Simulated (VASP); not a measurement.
# SnO₂: density of states

Cassiterite (SnO₂), tetragonal, space group P4₂/mnm (No. 136), a = 4.765 Å and c = 3.209 Å. Computed with r²SCAN in VASP (8 × 8 × 12 k-points). The cell was relaxed with r²SCAN. Zero is the top of the valence band.

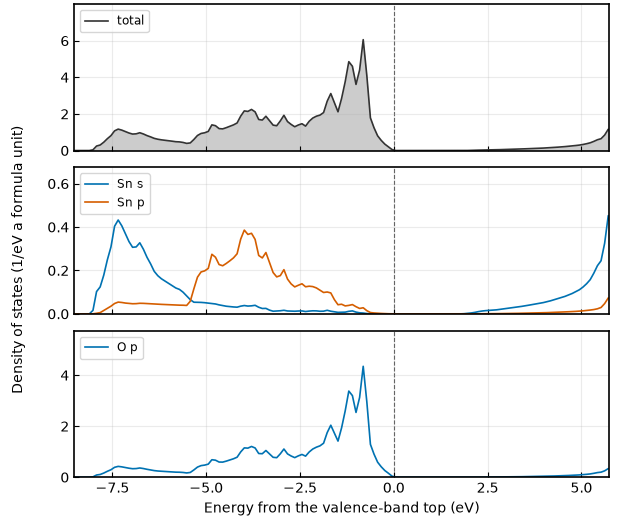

## Read from the plot

1. How wide is the gap?
2. What is the uppermost eV of filled states made of?
3. And the first eV of empty states?

## Answers

1. 1.73 eV.
2. Mostly O p (about 70 %).
3. Mainly Sn s (about 45 %).

Gaps from r²SCAN tend to be too small. Just above the gap the states are so sparse that the curve seems empty up to about 2.5 eV. Shares are parts of the total, and like the curves by orbital they count only what lies inside spheres round the atoms. Spin–orbit coupling is left out.

Cost of the run (VASP, SCF and DOS, r2SCAN, SnO2, 6 atoms, k-mesh 8×8×12, cutoff 520 eV): 2.7 min of wall time on 4 MPI ranks of Intel Xeon Platinum 8259CL at 2.50GHz (Skylake/Cascade Lake), shared host.
